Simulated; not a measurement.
# Phonon branches of SrO

SrO (space group Fm3̄m, No. 225); a = 5.064 Å. The plot shows phonons computed with LDA by linear response on a 4 × 4 × 4 mesh of wavevectors, at the computed lattice constants. The density of states beside it is slightly smoothed.

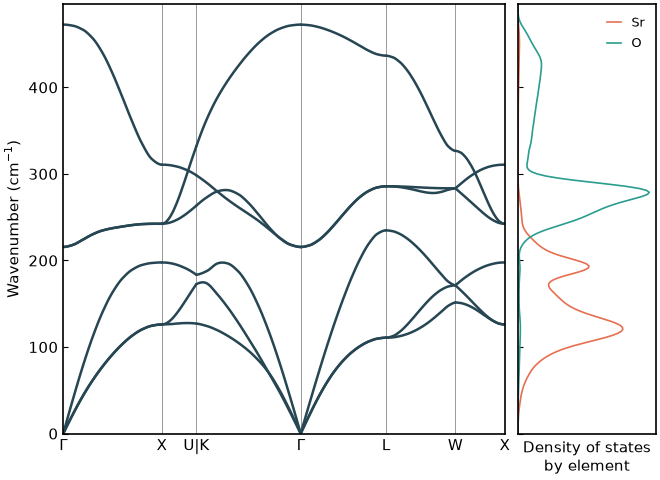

**Which of the acoustic branches coincide along a line from Γ?** Along Γ–X, for example, the two lowest branches coincide: they are the transverse acoustic pair, which reaches 126 cm⁻¹ at X.

**What is the highest frequency on the path, in cm⁻¹ and in THz?** 472 cm⁻¹, which is 14.17 THz.

**How many atoms does the primitive cell hold, judging by the number of branches?** Two: there are 6 branches, three for each atom.

**What do the slopes of the acoustic branches at Γ tell?** The slopes of the acoustic branches next to Γ give speeds of sound towards X of 3.5 km/s for the two transverse waves and 6.1 km/s for the longitudinal one.

In the lowest 30 % of the frequency range Sr has 97 % of the density of states, in the highest quarter O has 95 %. Close to Γ the long-range electric field of the longitudinal optical vibrations matters: towards X the highest mode starts at 472 cm⁻¹, while without that field no zone-centre mode would lie above 216 cm⁻¹.

Run time: 41 s on 4 threads of Arm Neoverse V1, shared host (DFPT phonons, LDA, SrO, 2 atoms, k-mesh 8×8×8, cutoff 420 eV, q-mesh 4×4×4).
